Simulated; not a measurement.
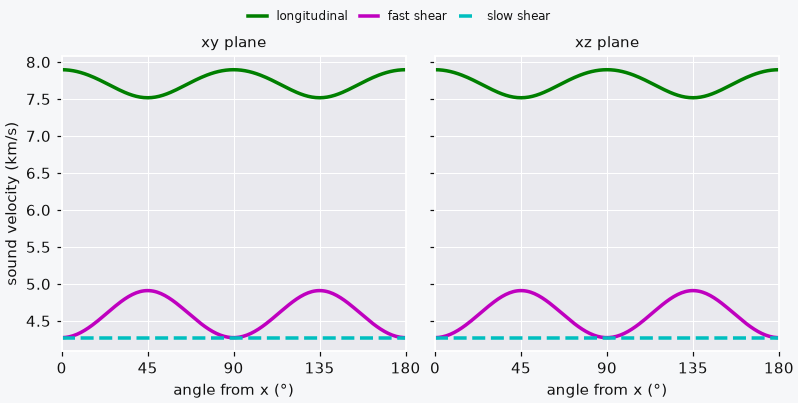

The picture above shows the sound velocities against the direction of travel in the xy and xz planes, from the elastic constants and the density for P, space group Pm-3m (No. 221).

Starting cell:
```yaml
crystal:
  lattice:
    - [2.44721, 0.00000, 0.00000]
    - [0.00000, 2.44721, 0.00000]
    - [0.00000, 0.00000, 2.44721]
  atoms:
    - { symbol: P, position: [0.50000, 0.50000, 0.50000] }
```

Calculation: elastic stress-strain coefficients at zero temperature from small strains of the given cell, Voigt order xx yy zz yz xz xy, Cartesian axes of the cell vectors; plane waves with PAW datasets, Γ-centred k mesh. Level: PBE, no spin polarisation.

wave cutoff 420 eV; k mesh 24×24×24; occupations Fermi–Dirac; smearing width 0.15 eV; ions relaxed; strain amplitude 0.005.

### How fast does sound travel along the Cartesian axes?

Along x the longitudinal wave runs at 7.90 km/s and the transverse ones at 4.27 and 4.27 km/s, the same along y and z; along x + y they run at 7.52, 4.91 and 4.27 km/s (density 3.51 g/cm³).

Caveats: metal sensitive to the k mesh.

The PBE elastic-constant run behind this needed 68 s (wall time) on one thread of Intel Xeon Platinum 8488C (Sapphire Rapids), with a peak memory of 0.6 GiB. Launch command: `dft run input.yaml --threads 1 --pin off --max-ram 2560MiB --backend cpu --events-out ev --progress --plain --runs-dir out`. The host was shared, and the program was a development build.
